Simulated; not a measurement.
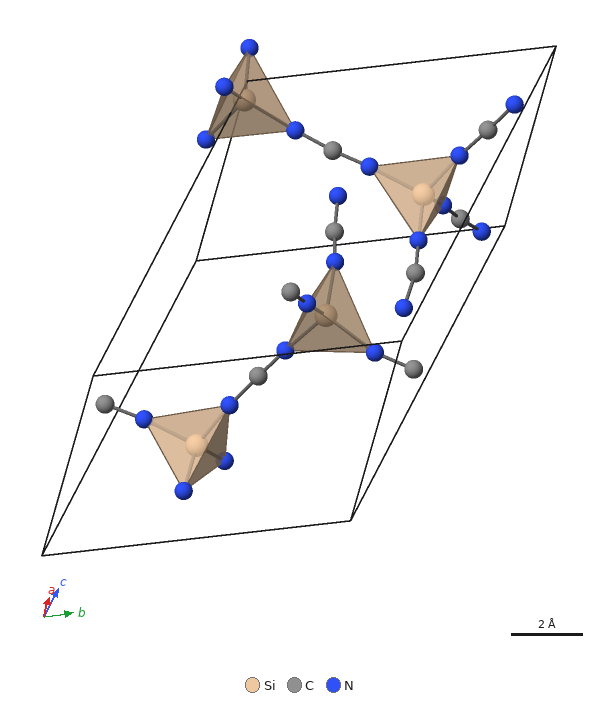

*The input geometry (polyhedral view of the cell of the calculation, set on other vectors, seen at an oblique angle; polyhedra are completed across the faces of the cell).*

# Run report: SiC2N4, single-point calculation (part 1 of 2)

System: SiC2N4 (P1, 28 atoms in the cell).
Method: DFT PBEsol, scalar-relativistic, plane waves, PAW, no spin polarisation.

The structure derives from an entry of the Crystallography Open Database. It belongs to a series of runs on one base structure; here: last frame at 300 K on a finer mesh. Figures and captions count atoms from 1; the log counts them from 0 in places.

Output:
```
Engine: dft, aarch64-unknown-linux-gnu
Pseudopotentials: kind: paw
Pseudopotential: Si, paw, valence charge 4, recommended cutoff 420 eV (normal), Si.paw
Pseudopotential: C, paw, valence charge 4, recommended cutoff 420 eV (normal), C.paw
Pseudopotential: N, paw, valence charge 5, recommended cutoff 420 eV (normal), N.paw
Functional definition: PBEsol
  exchange = pbesol_x
  correlation = pbesol_c
Crystal: 28 atoms, lattice volume = 610.829 Å³
Basis set: ecut = 420 eV, 11935 PW (Γ), exchange–correlation on 128×128×128 points (8 copies of the dense FFT grid, shifted against one another)
Bands: 92, of which v1, the nominal top of the filled ones, is band 64 counted from 1 (63 counted from 0)
Symmetry: 1 space group operations
Space group: P1 (ITA 1), of the structure as read, at distance tolerance 8.5e-5 Å
k-points: 36 of 64 (time reversal used)
Non-local potential: Si, projectors of the file, l = 0: 2, l = 1: 2, l = 2: 2
Non-local potential: C, projectors of the file, l = 0: 2, l = 1: 2, l = 2: 1
Non-local potential: N, projectors of the file, l = 0: 2, l = 1: 2, l = 2: 1
PAW form: soft (Blöchl's): semilocal exchange-correlation on the pseudo side does not see the compensation charge
PAW frozen core: Si, regenerated for the run's functional, and the local potential with it (the file was generated under x = pbe(κ = 0.804, μ = 0.2195149727645171), c = pbe(β = 0.06672455060314922))
PAW frozen core: C, regenerated for the run's functional, and the local potential with it (the file was generated under x = pbe(κ = 0.804, μ = 0.2195149727645171), c = pbe(β = 0.06672455060314922))
PAW frozen core: N, regenerated for the run's functional, and the local potential with it (the file was generated under x = pbe(κ = 0.804, μ = 0.2195149727645171), c = pbe(β = 0.06672455060314922))
PAW one-centre angular grid: Si, 110 points (default); XC on 64 Gauss nodes
PAW one-centre angular grid: C, 110 points (default); XC on 64 Gauss nodes
PAW one-centre angular grid: N, 110 points (default); XC on 64 Gauss nodes
Initial density: superposition of atomic densities (neutral atoms: chi_scale 0, normalization atom), corrected by the library's trained network
Initial wavefunctions: pseudopotential atomic-orbital guess
Functional: x = pbesol(κ = 0.804, μ = 0.12345679012345678), c = pbesol(β = 0.046)
SCF iter   1: F=—  HF=-10519.536561 eV  |F-HF|=—  |Δ(HF+E_count)|=         —  Δρ=6.86e-3  dr2=2.73e-1  ethr=1.77e-3  ⟨swp⟩=7.5  Hψ=17255  notcnv=0  defer=378
preconditioner: auto → Resta (q_TF=auto, 2.103 Å⁻¹)  ε∞=2.5  [insulator: Δε(μ)=3.608 eV  Ē_g=13.806 eV  σ=0.026 eV  W_gap=1.00  n_scr=112 (ndim 8)  ℏωp=17.0 eV  f_vac=0.390  D(μ)=0.00/eV (n_scr^D=0)  ε∞_Penn≈2.5  vacuum switching on, ρ_ref=1.4e-2 e/Å³]
SCF iter   2: F=—  HF=-10519.482860 eV  |F-HF|=—  |Δ(HF+E_count)|=   5.37e-2  Δρ=2.15e-3  dr2=2.60e-2  ethr=2.13e-4  ⟨swp⟩=2.5  Hψ=5829  notcnv=0  defer=766
SCF iter   3: F=—  HF=-10519.483768 eV  |F-HF|=—  |Δ(HF+E_count)|=   9.08e-4  Δρ=1.03e-3  dr2=5.98e-3  ethr=2.03e-5  ⟨swp⟩=2.0  Hψ=5092  notcnv=0  defer=766
SCF iter   4: F=—  HF=-10519.485105 eV  |F-HF|=—  |Δ(HF+E_count)|=   1.34e-3  Δρ=4.61e-4  dr2=1.49e-3  ethr=4.67e-6  ⟨swp⟩=2.0  Hψ=4436  notcnv=0  defer=766
SCF iter   5: F=—  HF=-10519.485442 eV  |F-HF|=—  |Δ(HF+E_count)|=   3.37e-4  Δρ=2.42e-4  dr2=5.42e-4  ethr=1.17e-6  ⟨swp⟩=2.0  Hψ=4312  notcnv=0  defer=766
SCF iter   6: F=—  HF=-10519.485464 eV  |F-HF|=—  |Δ(HF+E_count)|=   2.16e-5  Δρ=5.97e-5  dr2=2.33e-5  ethr=4.23e-7  ⟨swp⟩=2.8  Hψ=4532  notcnv=0  defer=766
SCF iter   7: F=—  HF=-10519.485839 eV  |F-HF|=—  |Δ(HF+E_count)|=   3.75e-4  Δρ=3.06e-5  dr2=5.19e-6  ethr=1.82e-8  ⟨swp⟩=2.0  Hψ=4631  notcnv=0  defer=766
SCF iter   8: F=—  HF=-10519.485842 eV  |F-HF|=—  |Δ(HF+E_count)|=   3.81e-6  Δρ=8.84e-6  dr2=6.88e-7  ethr=4.05e-9  ⟨swp⟩=2.0  Hψ=4594  notcnv=0  defer=766
SCF iter   9: F=—  HF=-10519.485843 eV  |F-HF|=—  |Δ(HF+E_count)|=   5.91e-8  Δρ=4.18e-6  dr2=1.20e-7  ethr=5.38e-10  ⟨swp⟩=2.0  Hψ=4385  notcnv=0  defer=766
SCF iter  10: F=-10519.485843 eV  HF=-10519.485843 eV  |F-HF|=1.32e-8  |Δ(HF+E_count)|=   2.74e-8  Δρ=1.85e-6  dr2=1.32e-8  ethr=7.81e-11  ⟨swp⟩=21.8  Hψ=30824  notcnv=0
SCF 1 converged in 10 iterations: F = -10519.485843 eV  dr2 = 1.32e-8
  greatest PAW one-centre occupation: 0.801 electrons in one spin orbital (limit 2), on the N atom at site 23 (counted from 0), in its partial waves of l = 0
```

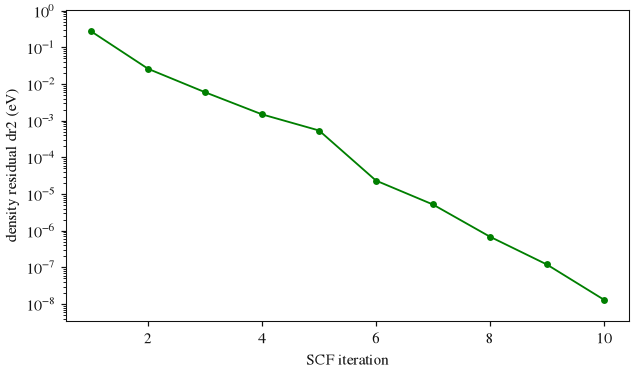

*Convergence of the self-consistent field: density residual dr2 against the SCF iteration.*

The residual falls at every step.

```
WARN: The input density's exchange-correlation potential varies sharply where the density is thin. Do not read a vacuum level from v_tot or v_xc, or from such a field of the output density. On a cell that repeats whose density bears no net charge and no dipole along the vacuum's axis use v_es (v_loc + v_h of the components); under efield.dipole_correction with no amplitude use v_es + v_field, which holds any external_charges[].barrier, or the levels of the report's work_function block, which leave it out; under a non-zero efield.amplitude the vacuum is tilted and has no level; on a cell that repeats and bears such a dipole with no correction it is tilted too, and efield.dipole_correction with no amplitude gives each side of its ramp a level where efield: is served; in a cell that repeats whose density bears a net charge (total_charge, or a fill off its count) it is curved and has none; of a slab under crystal.periodic whose density bears no net charge use v_es, which has a level on each side, short of where the two are joined; of another it falls or rises all the way out and has none; of a slab beside external_charges read slab_vacuum_level instead, which it has where they leave it neutral. The grid or the basis barely resolves most such structure, and the values can differ between equally converged runs; as a rule a tighter scf.convergence.dr2_threshold does not remove it. Where the density itself ripples (under the LDA too) a higher basis.ecutwfc lessens it. The files hold the spikes' plane waves up to the density's cutoff. Files: v_tot and the like, and their columns of v_z.tsv (output.write_potential); v_xc and the like, and their columns of v_comp_z.tsv (output.write_potential_components); where files of the output density stand in their place, no point of their own thin density is over the threshold below, and this is of outcome.potential() and, of a run that writes arrays (npy), the arrays of these names. Measured: with its Gaussian average of σ = 0.25 Å subtracted twice, the exchange-correlation potential is over 0.1 eV at 12610 of the grid points where the equally averaged density (valence and model cores) is under 1e-3 e/Å³, and 1.46 eV at the most among them, at an averaged density of 2.2e-4 e/Å³. See output.write_potential in the manual, Limitations
SCF converged after 10 iterations
Free energy (F): -10519.485843 eV
Harris-Foulkes:  -10519.485843 eV  (|F-HF|=1.32e-8)
Internal energy: -10519.485843 eV  (E = F + TS)
E sigma→0 (E₀):  -10519.485843 eV
Fermi energy:    0.939941 eV
--- Per-component energies (eV) ---
  E_band       = -1114.668804
  E_kinetic    = 2975.960589
  E_local      = -10602.993054  (includes V_loc(G=0)·N_el)
  E_nonlocal   = 1054.507118
  E_hartree    = 3837.910725
  E_xc         = -1518.428330
  E_vxc        = -1831.226321  (∫ρ·V_xc dr)
  E_paw        = -4731.971663  (= ΣΔE_a)
  E_vpaw       = -386.742984  (= ΣTr[D̂ρ^β])
  E_aug_tail   = 0.001678  (compensation charges beyond the density's cutoff)
  E_ewald      = -1535.217533
  E_core_change = 0.744628  (= ΣΔE_core)
  E_smearing   = -0.000000  (= −TS)
  E_closure    = 0.000000  (closes the sum)
  Σ components = -10519.485843   (vs F -10519.485843, Δ=0.00e0)
--- Forces (eV/Å), atoms counted from 1 ---
  atom   1  Si     1.11398216     0.71257487     0.77213415
  atom   2  Si    -0.87783269     0.12924877     0.89931643
  atom   3  Si    -0.78983968    -1.28936052    -1.77447169
  atom   4  Si    -0.54676063    -1.30060283    -0.00267834
  atom   5  C      1.53027213     0.95012845    -0.98428636
  atom   6  C     -0.66955912    -0.70984080     0.50025433
  atom   7  C      1.37006369    -2.14168664    -1.39023913
  atom   8  C     -0.53615741    -0.29315856     0.80171020
  atom   9  C     -0.09212915    -0.73756940     0.67232031
  atom  10  C      2.89130864     3.09047206    -2.40276942
  atom  11  C     -1.34078862     0.94584195    -0.28431226
  atom  12  C     -1.25539294     1.15011048    -1.09806690
  atom  13  N     -1.96725002    -1.26279457    -0.91356041
  atom  14  N      1.91515270     2.46107034     1.58691858
  atom  15  N     -0.58524927     1.05986261     0.46267099
  atom  16  N     -0.04216622     0.20729657    -0.48946987
  atom  17  N      0.47533210     0.40373117    -1.19240143
  atom  18  N      0.13440514    -0.04784579    -0.72224754
  atom  19  N      0.63460782    -0.10461277     0.45284954
  atom  20  N      1.11068173    -1.00943030     1.02233072
  atom  21  N     -1.18648862     1.09915804     1.35328313
  atom  22  N      0.42600748    -1.17060147    -1.06431203
  atom  23  N      1.14752589     1.45780787     2.00814058
  atom  24  N     -0.69489786    -0.11892306    -1.02345484
  atom  25  N      0.73189678    -0.45626518     0.05011924
  atom  26  N      0.40892729    -0.69847890     0.52524796
  atom  27  N     -1.05697931    -0.64280655     0.76320634
  atom  28  N     -2.24865901    -1.68333857     1.47177883
  max |Σ_I F_I| component: 1.30e-5 eV/Å
--- Stress (GPa, compression-positive) ---
       -4.049897       0.073238       0.834186
        0.073238      -4.600483       1.105633
        0.834185       1.105631      -3.423468
  P = ⅓ Tr σ = -4.0246 GPa (-40.246 kbar)
--- Band table (eV; the first three rows and the last of 36) ---
  k-point 0: bands = ["-19.2598", "-19.1327", "-18.9459", "-18.7477", "-18.7417", "-18.6296", "-18.5827", "-18.5332", "-17.6820", "-17.6551", "-17.1290", "-16.9790", "-16.9088", "-16.7755", "-16.7109", "-16.6673", "-12.5377", "-12.4979", "-11.3550", "-11.2974", "-9.5166", "-9.2799", "-9.2318", "-9.0686", "-8.9149", "-8.9047", "-8.4389", "-8.2673", "-8.2148", "-8.0842", "-8.0101", "-7.9626", "-5.8947", "-5.8749", "-5.8027", "-5.7305", "-5.6171", "-5.5308", "-5.5083", "-5.4230", "-5.3906", "-5.3702", "-5.2197", "-5.1594", "-5.0679", "-5.0117", "-5.0073", "-4.9413", "-2.8089", "-2.8029", "-2.6687", "-2.6402", "-2.6037", "-2.5050", "-2.4181", "-2.4034", "-2.3695", "-2.3099", "-1.1232", "-1.0759", "-1.0451", "-1.0106", "-0.9574", "-0.8850", "2.7589", "3.0107", "3.0830", "3.1466", "3.3351", "3.4273", "3.5901", "4.1506", "4.1970", "4.2753", "4.3693", "5.4991", "5.6558", "5.6817", "5.8111", "5.8572", "5.9778", "6.0693", "6.1806", "6.2268", "6.2700", "6.3393", "6.4277", "6.5034", "6.5579", "6.8098", "6.8455", "7.0114"]
  k-point 1: bands = ["-19.2324", "-19.1047", "-18.9887", "-18.8055", "-18.7485", "-18.6277", "-18.5823", "-18.5335", "-17.5918", "-17.5448", "-17.1992", "-17.0727", "-16.9152", "-16.7746", "-16.7100", "-16.6692", "-12.4124", "-12.3978", "-11.5039", "-11.4983", "-9.3507", "-9.3032", "-9.0840", "-9.0639", "-8.9189", "-8.9000", "-8.5283", "-8.3861", "-8.1632", "-8.0643", "-7.9891", "-7.9520", "-5.8780", "-5.8533", "-5.8094", "-5.7227", "-5.6326", "-5.5325", "-5.5159", "-5.4402", "-5.4268", "-5.3792", "-5.2648", "-5.1864", "-5.1161", "-5.0541", "-5.0211", "-4.9425", "-2.6759", "-2.6340", "-2.6023", "-2.5481", "-2.4960", "-2.4605", "-2.4091", "-2.3601", "-2.3167", "-2.2718", "-1.3521", "-1.2782", "-1.2337", "-1.2009", "-0.9656", "-0.9011", "2.9885", "3.1203", "3.2282", "3.3157", "3.4140", "3.5373", "3.7667", "4.0960", "4.1635", "4.2847", "4.3868", "5.1471", "5.4368", "5.5073", "5.5897", "5.7098", "5.7465", "5.8569", "5.9437", "6.0952", "6.2028", "6.4308", "6.5015", "6.6252", "6.7531", "6.8100", "6.9070", "7.1348"]
```

Timing: the PBEsol single point behind this (28 atoms in its input) took 1.7 min of wall time on 4 threads of Arm Neoverse V1, with a peak memory of 2.4 GiB. Command: `dft run input.yaml --threads 4 --pin off --max-ram 9216MiB --backend cpu --events-out ev --progress --plain --runs-dir out`. The host was shared with other jobs. The program was a development build.
